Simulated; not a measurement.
# SiC: electron bands

Moissanite 3C (SiC) (space group F4̄3m, No. 216), a = 4.380 Å. The plot shows bands computed with PBE (a plane-wave cutoff of 420 eV and 10 × 10 × 10 k-points). Dots are the computed points. Zero is the top of the valence band.

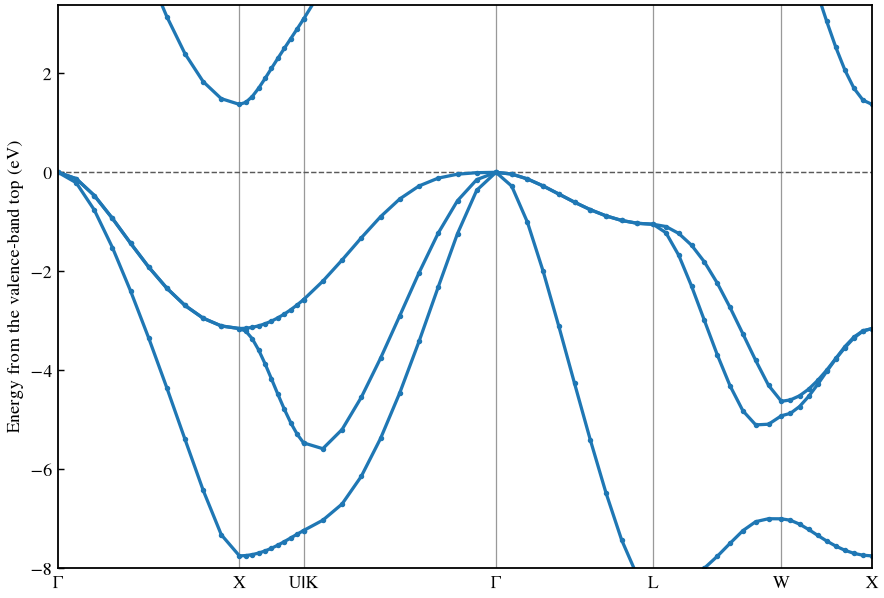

## Questions

1. Where on the path is the highest filled state?
2. Where does the lowest empty state lie?
3. Is the gap on this path direct, and how large is it?

## Answers

1. At Γ.
2. At X.
3. Indirect, 1.37 eV; the smallest vertical gap is 4.53 eV.

Gaps from PBE tend to fall short of measured ones, often by a third or more.

The run (SCF and bands, PBE, SiC, 2 atoms, k-mesh 10×10×10, cutoff 420 eV) took 9.6 s on 1 × NVIDIA H100 80GB HBM3 (shared by up to 6 runs) with 3 threads of AMD EPYC 7R13 (Zen 3), shared host.
